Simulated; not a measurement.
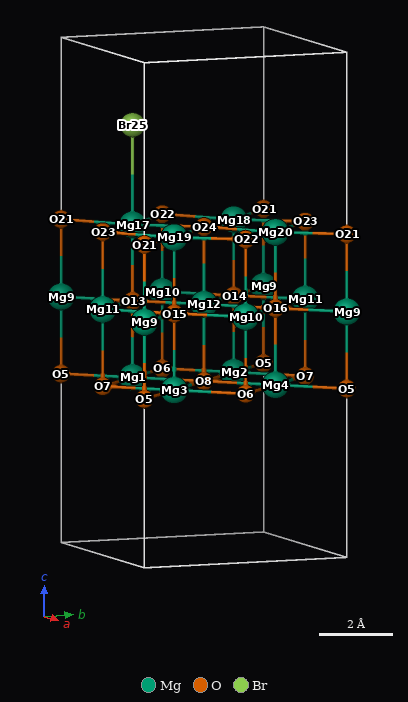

The starting structure (ball-and-stick view of the cell of the calculation, with the vacuum cut short, seen slightly off an axis; atoms are numbered from 1 in the order of the input).

Run report: Mg12BrO12, geometry relaxation (part 1 of 3)

- system: Mg12BrO12 (slab, 25 atoms in the cell)
- method: DFT PBE, scalar-relativistic, plane waves, PAW, PAW set soft_1, spin-polarised

The structure derives from an entry of the Crystallography Open Database. The input holds or restrains some coordinates. Figures and captions count atoms from 1; the log counts them from 0 in places.

**Input file**
```yaml
crystal:
  lattice:
    - [6.0171792582, 0.0, 0.0]
    - [0.0, 6.0171792582, 0.0]
    - [0.0, 0.0, 19.7799623436]
  atoms:
    - { symbol: Mg, position: [0.25, 0.25, 0.2022248541] }
    - { symbol: Mg, position: [0.25, 0.75, 0.2022248541] }
    - { symbol: Mg, position: [0.75, 0.25, 0.2022248541] }
    - { symbol: Mg, position: [0.75, 0.75, 0.2022248541] }
    - { symbol: O, position: [0.0, 0.0, 0.2022248541] }
    - { symbol: O, position: [0.0, 0.5, 0.2022248541] }
    - { symbol: O, position: [0.5, 0.0, 0.2022248541] }
    - { symbol: O, position: [0.5, 0.5, 0.2022248541] }
    - { symbol: Mg, position: [0.0, 0.0, 0.3100331119] }
    - { symbol: Mg, position: [0.0, 0.5, 0.3100331119] }
    - { symbol: Mg, position: [0.5, 0.0, 0.3100331119] }
    - { symbol: Mg, position: [0.5, 0.5, 0.3100331119] }
    - { symbol: O, position: [0.25, 0.25, 0.309540924] }
    - { symbol: O, position: [0.25, 0.75, 0.309540924] }
    - { symbol: O, position: [0.75, 0.25, 0.309540924] }
    - { symbol: O, position: [0.75, 0.75, 0.309540924] }
    - { symbol: Mg, position: [0.25, 0.25, 0.4161289122] }
    - { symbol: Mg, position: [0.25, 0.75, 0.4161289122] }
    - { symbol: Mg, position: [0.75, 0.25, 0.4161289122] }
    - { symbol: Mg, position: [0.75, 0.75, 0.4161289122] }
    - { symbol: O, position: [0.0, 0.0, 0.4186035443] }
    - { symbol: O, position: [0.0, 0.5, 0.4186035443] }
    - { symbol: O, position: [0.5, 0.0, 0.4186035443] }
    - { symbol: O, position: [0.5, 0.5, 0.4186035443] }
    - { symbol: Br, position: [0.25, 0.25, 0.555857094], spin: 1.0 }
basis:
  ecutwfc: 420
kpoints:
  mp_grid: { grid: [5, 5, 1] }
hamiltonian:
  xc: pbe
  pseudopotentials: { kind: paw, paw: { folder: soft_1 } }
scf:
  occupations: { method: gaussian, width: 0.05 }
output:
  forces: true
  eigenvalues: true
  populations: true
magnetization:
  spin_polarized: true
relax:
  adjacent_minimum: "off"
  f_tol: 0.025
  max_steps: 16
  constraints:
    - { sites: [0, 1, 2, 3, 4, 5, 6, 7, 8, 9, 10, 11, 12, 13, 14, 15, 16, 17, 18, 19, 20, 21, 22, 23] }
    - { sites: [24], fix: xy }
efield:
  axis: 3
  dipole_correction: true
  ramp_width: 0.04
```

Machine: 8 threads of Arm Neoverse N1, 98 GiB of memory available, shared host.

Launch command:
```bash
dft run input.yaml --threads 8 --pin off --max-ram 22528MiB --backend cpu --events-out ev --progress --plain --runs-dir out
```

**The program's output**
```
Engine: dft, aarch64-unknown-linux-gnu
Pseudopotentials: kind: paw
Pseudopotential: Mg, paw, valence charge 10, recommended cutoff 420 eV (normal), [file]
Pseudopotential: O, paw, valence charge 6, recommended cutoff 420 eV (normal), [file]
Pseudopotential: Br, paw, valence charge 7, recommended cutoff 420 eV (normal), [file]
Functional definition: PBE
  parameter kappa = 0.804
  parameter beta = 0.06672455060314922
  exchange = pbe_x(kappa = kappa, mu = beta*pi^2/3)
  correlation = pbe_c(beta = beta)
Crystal: 25 atoms, lattice volume = 716.162 Å³
Basis set: ecut = 420 eV, 13951 PW (Γ), exchange–correlation on 90×90×270 points (8 copies of the dense FFT grid, shifted against one another)
Bands: 125, of which v1, the nominal top of the filled ones, is band 100 counted from 1 (99 counted from 0)
Symmetry: 8 space group operations
k-points: 6 of 25
Non-local potential: Mg, projectors of the file, l = 0: 3, l = 1: 2, l = 2: 1
Non-local potential: O, projectors of the file, l = 0: 2, l = 1: 2, l = 2: 1
Non-local potential: Br, projectors of the file, l = 0: 2, l = 1: 2, l = 2: 2
PAW form: soft (Blöchl's): semilocal exchange-correlation on the pseudo side does not see the compensation charge
PAW one-centre angular grid: Mg, 110 points (default); XC on 64 Gauss nodes
PAW one-centre angular grid: O, 110 points (default); XC on 64 Gauss nodes
PAW one-centre angular grid: Br, 110 points (default); XC on 64 Gauss nodes
Initial density: superposition of atomic densities (neutral atoms: chi_scale 0, normalization atom)
Starting moments: Σ|m| = 1 μB on 1 of 25 sites
Initial wavefunctions: pseudopotential atomic-orbital guess
Functional: x = pbe(κ = 0.804, μ = 0.2195149727645171), c = pbe(β = 0.06672455060314922)
SCF iter   1: F=—  HF=-32732.047055 eV  |F-HF|=—  |Δ(HF+E_count)|=         —  Δρ=4.96e-2 (↑4.94e-2 ↓4.96e-2)  dr2=8.33e1  dr2_m=3.25e-2  M=1.000 μB ∫|m|=1.030 μB  β_m=0.30  ethr=3.10e-3  p=-0.000 e·Å  D=-7.84e-6 V/Å  ΔV_dip=0.00 eV  dr2_dipole=9.25e-3  V_vac-E_F(+/−)=7.77/7.77 eV  ⟨swp⟩=7.5  Hψ=6625  notcnv=0  defer=95
efield: sawtooth ramp at fractional position 0.8590 (placed from the atoms, in the widest stretch of the axis that holds none; the zero of the levels goes with the place), width 0.0400; the density the first Hamiltonian is built on has a dipole p = -0.000 e·Å; the dipole correction subtracts the counter field D = -7.84e-6 V/Å, which shifts the + side's vacuum level by +0.00 eV against the − side's; the planar-averaged density in the ramp window peaks in size at 9.1e-6 e/Å³
preconditioner: auto → LDOS  [metal: Δε(μ)=0.031 eV  Ē_g=12.369 eV  σ=0.050 eV  W_gap=0.32  n_scr=128 (ndim 8)  ℏωp=12.3 eV  f_vac=0.547  D(μ)=16.23/eV (n_scr^D=92)]
spin=Collinear: LDOS preconditioning applied to the charge; magnetization (m = ρ↑ − ρ↓) channel mixes plain (no charge-response kernel on spin).
SCF iter   2: F=—  HF=-32710.588075 eV  |F-HF|=—  |Δ(HF+E_count)|=    2.15e1  Δρ=1.52e-2 (↑1.50e-2 ↓1.52e-2)  dr2=1.10e1  dr2_m=1.80e-2  M=1.000 μB ∫|m|=1.023 μB  β_m=0.30  ethr=3.10e-3  p=-0.639 e·Å  D=-1.61e-1 V/Å  ΔV_dip=3.19 eV  dr2_dipole=2.89e-1  V_vac-E_F(+/−)=7.63/4.44 eV  ⟨swp⟩=4.0  Hψ=2949  notcnv=0  defer=228  κ⁻¹=1.0e0(r=1)
SCF iter   3: F=—  HF=-32708.818255 eV  |F-HF|=—  |Δ(HF+E_count)|=    1.77e0  Δρ=9.95e-3 (↑9.83e-3 ↓9.95e-3)  dr2=4.08e0  dr2_m=9.97e-3  M=1.000 μB ∫|m|=1.023 μB  β_m=0.30  ethr=3.10e-3  p=-0.804 e·Å  D=-2.03e-1 V/Å  ΔV_dip=4.02 eV  dr2_dipole=4.58e-1  V_vac-E_F(+/−)=7.50/3.48 eV  ⟨swp⟩=3.1  Hψ=2143  notcnv=0  defer=236  κ⁻¹=1.9e-2(r=2)
SCF iter   4: F=—  HF=-32708.081953 eV  |F-HF|=—  |Δ(HF+E_count)|=   7.36e-1  Δρ=3.67e-3 (↑3.67e-3 ↓3.33e-3)  dr2=1.13e0  dr2_m=6.85e-3  M=1.000 μB ∫|m|=1.024 μB  β_m=0.30  ethr=2.05e-3  p=-0.620 e·Å  D=-1.57e-1 V/Å  ΔV_dip=3.10 eV  dr2_dipole=1.56e-1  V_vac-E_F(+/−)=7.28/4.18 eV  ⟨swp⟩=2.8  Hψ=1909  notcnv=0  defer=232  κ⁻¹=3.5e-3(r=3)
SCF iter   5: F=—  HF=-32707.957391 eV  |F-HF|=—  |Δ(HF+E_count)|=   1.25e-1  Δρ=3.17e-3 (↑3.17e-3 ↓2.25e-3)  dr2=2.00e-1  dr2_m=2.00e-2  M=1.000 μB ∫|m|=1.024 μB  β_m=0.30  ethr=5.70e-4  p=-0.512 e·Å  D=-1.29e-1 V/Å  ΔV_dip=2.56 eV  dr2_dipole=4.77e-3  V_vac-E_F(+/−)=7.07/4.51 eV  ⟨swp⟩=3.0  Hψ=1839  notcnv=0  defer=228  κ⁻¹=1.8e-3(r=4)
SCF iter   6: F=—  HF=-32707.975198 eV  |F-HF|=—  |Δ(HF+E_count)|=   1.78e-2  Δρ=2.59e-3 (↑2.59e-3 ↓1.16e-3)  dr2=2.30e-1  dr2_m=6.88e-3  M=1.000 μB ∫|m|=1.029 μB  β_m=1.00  ethr=1.00e-4  p=-0.520 e·Å  D=-1.31e-1 V/Å  ΔV_dip=2.60 eV  dr2_dipole=3.06e-2  V_vac-E_F(+/−)=7.11/4.51 eV  ⟨swp⟩=2.9  Hψ=1978  notcnv=0  defer=227  κ⁻¹=4.1e-4(r=5)
SCF iter   7: F=—  HF=-32707.978707 eV  |F-HF|=—  |Δ(HF+E_count)|=   3.51e-3  Δρ=1.80e-3 (↑1.80e-3 ↓1.29e-3)  dr2=1.64e-1  dr2_m=5.88e-4  M=1.000 μB ∫|m|=1.035 μB  β_m=0.30  ethr=1.00e-4  p=-0.517 e·Å  D=-1.31e-1 V/Å  ΔV_dip=2.59 eV  dr2_dipole=1.94e-2  V_vac-E_F(+/−)=7.12/4.54 eV  ⟨swp⟩=1.0  Hψ=1273  notcnv=0  defer=227  κ⁻¹=1.0e-5(r=6)
SCF iter   8: F=—  HF=-32707.984940 eV  |F-HF|=—  |Δ(HF+E_count)|=   6.23e-3  Δρ=1.43e-3 (↑1.43e-3 ↓9.80e-4)  dr2=1.45e-1  dr2_m=4.58e-4  M=1.000 μB ∫|m|=1.038 μB  β_m=1.20  ethr=8.26e-5  p=-0.521 e·Å  D=-1.32e-1 V/Å  ΔV_dip=2.60 eV  dr2_dipole=2.30e-2  V_vac-E_F(+/−)=7.11/4.51 eV  ⟨swp⟩=2.2  Hψ=1374  notcnv=0  defer=227
Mixer restart at iter 8: flushing history
spin-set hold released at iteration 8 (site moments contracting): the magnetisation degrees of freedom join the quasi-Newton model from the next iteration; the mixer history was flushed
SCF iter   9: F=—  HF=-32707.985552 eV  |F-HF|=—  |Δ(HF+E_count)|=   6.12e-4  Δρ=1.12e-3 (↑1.12e-3 ↓9.57e-4)  dr2=1.15e-1  dr2_m=4.71e-5  M=1.000 μB ∫|m|=1.043 μB  β_m=0.58  ethr=7.30e-5  p=-0.520 e·Å  D=-1.32e-1 V/Å  ΔV_dip=2.60 eV  dr2_dipole=1.97e-2  V_vac-E_F(+/−)=7.11/4.51 eV  ⟨swp⟩=1.0  Hψ=1463  notcnv=0  defer=227
density mixer auto → msr1: a metal under ldos (density of states about μ 1.24 of a free-electron gas's, 128 screened modes)
SCF iter  10: F=—  HF=-32707.985468 eV  |F-HF|=—  |Δ(HF+E_count)|=   8.43e-5  Δρ=8.52e-4 (↑4.64e-4 ↓8.52e-4)  dr2=3.22e-2  dr2_m=5.74e-4  M=1.000 μB ∫|m|=1.051 μB  β_m=0.61  ethr=5.80e-5  p=-0.499 e·Å  D=-1.26e-1 V/Å  ΔV_dip=2.49 eV  dr2_dipole=3.19e-3  V_vac-E_F(+/−)=7.10/4.60 eV  ⟨swp⟩=2.2  Hψ=1360  notcnv=0  defer=227
SCF iter  11: F=—  HF=-32707.984919 eV  |F-HF|=—  |Δ(HF+E_count)|=   5.48e-4  Δρ=4.80e-4 (↑3.01e-4 ↓4.80e-4)  dr2=9.02e-3  dr2_m=1.70e-4  M=1.000 μB ∫|m|=1.053 μB  β_m=0.69  ethr=1.62e-5  p=-0.503 e·Å  D=-1.27e-1 V/Å  ΔV_dip=2.51 eV  dr2_dipole=7.94e-4  V_vac-E_F(+/−)=7.09/4.58 eV  ⟨swp⟩=1.0  Hψ=1421  notcnv=0  defer=227
SCF iter  12: F=—  HF=-32707.985336 eV  |F-HF|=—  |Δ(HF+E_count)|=   4.16e-4  Δρ=2.26e-4 (↑1.95e-4 ↓2.26e-4)  dr2=9.67e-4  dr2_m=9.62e-5  M=1.000 μB ∫|m|=1.052 μB  β_m=0.80  ethr=4.53e-6  p=-0.497 e·Å  D=-1.26e-1 V/Å  ΔV_dip=2.48 eV  dr2_dipole=3.09e-4  V_vac-E_F(+/−)=7.09/4.61 eV  ⟨swp⟩=2.0  Hψ=1981  notcnv=0  defer=231
SCF iter  13: F=—  HF=-32707.985690 eV  |F-HF|=—  |Δ(HF+E_count)|=   3.54e-4  Δρ=2.40e-4 (↑2.33e-4 ↓2.40e-4)  dr2=1.43e-3  dr2_m=2.31e-5  M=1.000 μB ∫|m|=1.052 μB  β_m=0.64  ethr=4.86e-7  p=-0.505 e·Å  D=-1.28e-1 V/Å  ΔV_dip=2.52 eV  dr2_dipole=4.71e-5  V_vac-E_F(+/−)=7.10/4.57 eV  ⟨swp⟩=2.0  Hψ=1946  notcnv=0  defer=231
SCF iter  14: F=—  HF=-32707.985514 eV  |F-HF|=—  |Δ(HF+E_count)|=   1.75e-4  Δρ=9.75e-5 (↑8.85e-5 ↓9.75e-5)  dr2=5.74e-4  dr2_m=9.90e-6  M=1.000 μB ∫|m|=1.051 μB  β_m=0.82  ethr=4.86e-7  p=-0.503 e·Å  D=-1.27e-1 V/Å  ΔV_dip=2.52 eV  dr2_dipole=1.69e-4  V_vac-E_F(+/−)=7.10/4.59 eV  ⟨swp⟩=2.2  Hψ=1957  notcnv=0  defer=230
SCF iter  15: F=—  HF=-32707.985470 eV  |F-HF|=—  |Δ(HF+E_count)|=   4.39e-5  Δρ=5.89e-5 (↑5.89e-5 ↓5.24e-5)  dr2=1.97e-4  dr2_m=6.52e-7  M=1.000 μB ∫|m|=1.052 μB  β_m=0.91  ethr=2.89e-7  p=-0.505 e·Å  D=-1.28e-1 V/Å  ΔV_dip=2.52 eV  dr2_dipole=4.72e-5  V_vac-E_F(+/−)=7.10/4.58 eV  ⟨swp⟩=1.0  Hψ=1325  notcnv=0  defer=230
SCF iter  16: F=—  HF=-32707.985455 eV  |F-HF|=—  |Δ(HF+E_count)|=   1.57e-5  Δρ=4.01e-5 (↑2.86e-5 ↓4.01e-5)  dr2=5.93e-5  dr2_m=1.05e-6  M=1.000 μB ∫|m|=1.052 μB  β_m=0.96  ethr=9.89e-8  p=-0.506 e·Å  D=-1.28e-1 V/Å  ΔV_dip=2.53 eV  dr2_dipole=6.78e-7  V_vac-E_F(+/−)=7.10/4.57 eV  ⟨swp⟩=2.0  Hψ=1706  notcnv=0  defer=230
SCF iter  17: F=—  HF=-32707.985452 eV  |F-HF|=—  |Δ(HF+E_count)|=   2.63e-6  Δρ=3.15e-5 (↑2.14e-5 ↓3.15e-5)  dr2=2.95e-5  dr2_m=5.65e-7  M=1.000 μB ∫|m|=1.052 μB  β_m=0.98  ethr=2.98e-8  p=-0.506 e·Å  D=-1.28e-1 V/Å  ΔV_dip=2.53 eV  dr2_dipole=1.40e-7  V_vac-E_F(+/−)=7.10/4.57 eV  ⟨swp⟩=2.0  Hψ=1788  notcnv=0  defer=230
SCF iter  18: F=—  HF=-32707.985450 eV  |F-HF|=—  |Δ(HF+E_count)|=   1.63e-6  Δρ=1.24e-5 (↑7.55e-6 ↓1.24e-5)  dr2=3.79e-6  dr2_m=1.54e-7  M=1.000 μB ∫|m|=1.052 μB  β_m=0.92  ethr=7.85e-9  p=-0.506 e·Å  D=-1.28e-1 V/Å  ΔV_dip=2.53 eV  dr2_dipole=1.24e-7  V_vac-E_F(+/−)=7.10/4.57 eV  ⟨swp⟩=23.6  Hψ=9637  notcnv=0
SCF iter  19: F=-32707.985451 eV  HF=-32707.985452 eV  |F-HF|=7.53e-8  |Δ(HF+E_count)|=   1.24e-6  Δρ=3.26e-6 (↑1.93e-6 ↓3.26e-6)  dr2=2.92e-7  dr2_m=7.43e-9  M=1.000 μB ∫|m|=1.052 μB  ethr=1.91e-9  p=-0.506 e·Å  D=-1.28e-1 V/Å  ΔV_dip=2.53 eV  dr2_dipole=5.70e-9  V_vac-E_F(+/−)=7.10/4.57 eV  ⟨swp⟩=8.8  Hψ=4935  notcnv=0
SCF 1 converged in 19 iterations: F = -32707.985451 eV  dr2 = 2.92e-7
  greatest PAW one-centre occupation: 1.000 electrons in one spin orbital (limit 2), on the Mg atom at site 8 (counted from 0), in its partial waves of l = 0
relax step   1: F+E_penalty+E_count = -32707.98545145 eV  Δ(F+E_penalty+E_count) = +0.000e0 eV  max|allowed force component| = 6.281e-2 eV/Å  Δτ_max = 0.0000 Å  (19 SCF iters, dr2 threshold 1.56e-5 eV, accepted)
Initial density: handed on by an earlier stage of this run
Starting moments: Σ|m| = 1 μB on 1 of 25 sites; this step starts from the density that it was given
Initial wavefunctions: those handed on with the density
iter 1 solved again at ethr=4.32e-8 eV; its pass at ethr=3.10e-3 eV (dr2=8.59e-5 eV) is discarded
```

The PBE relaxation behind this (25 atoms in its input) needed 2.4 min of wall time on 8 threads of Arm Neoverse N1. The machine was shared with other jobs. The program was a development build.
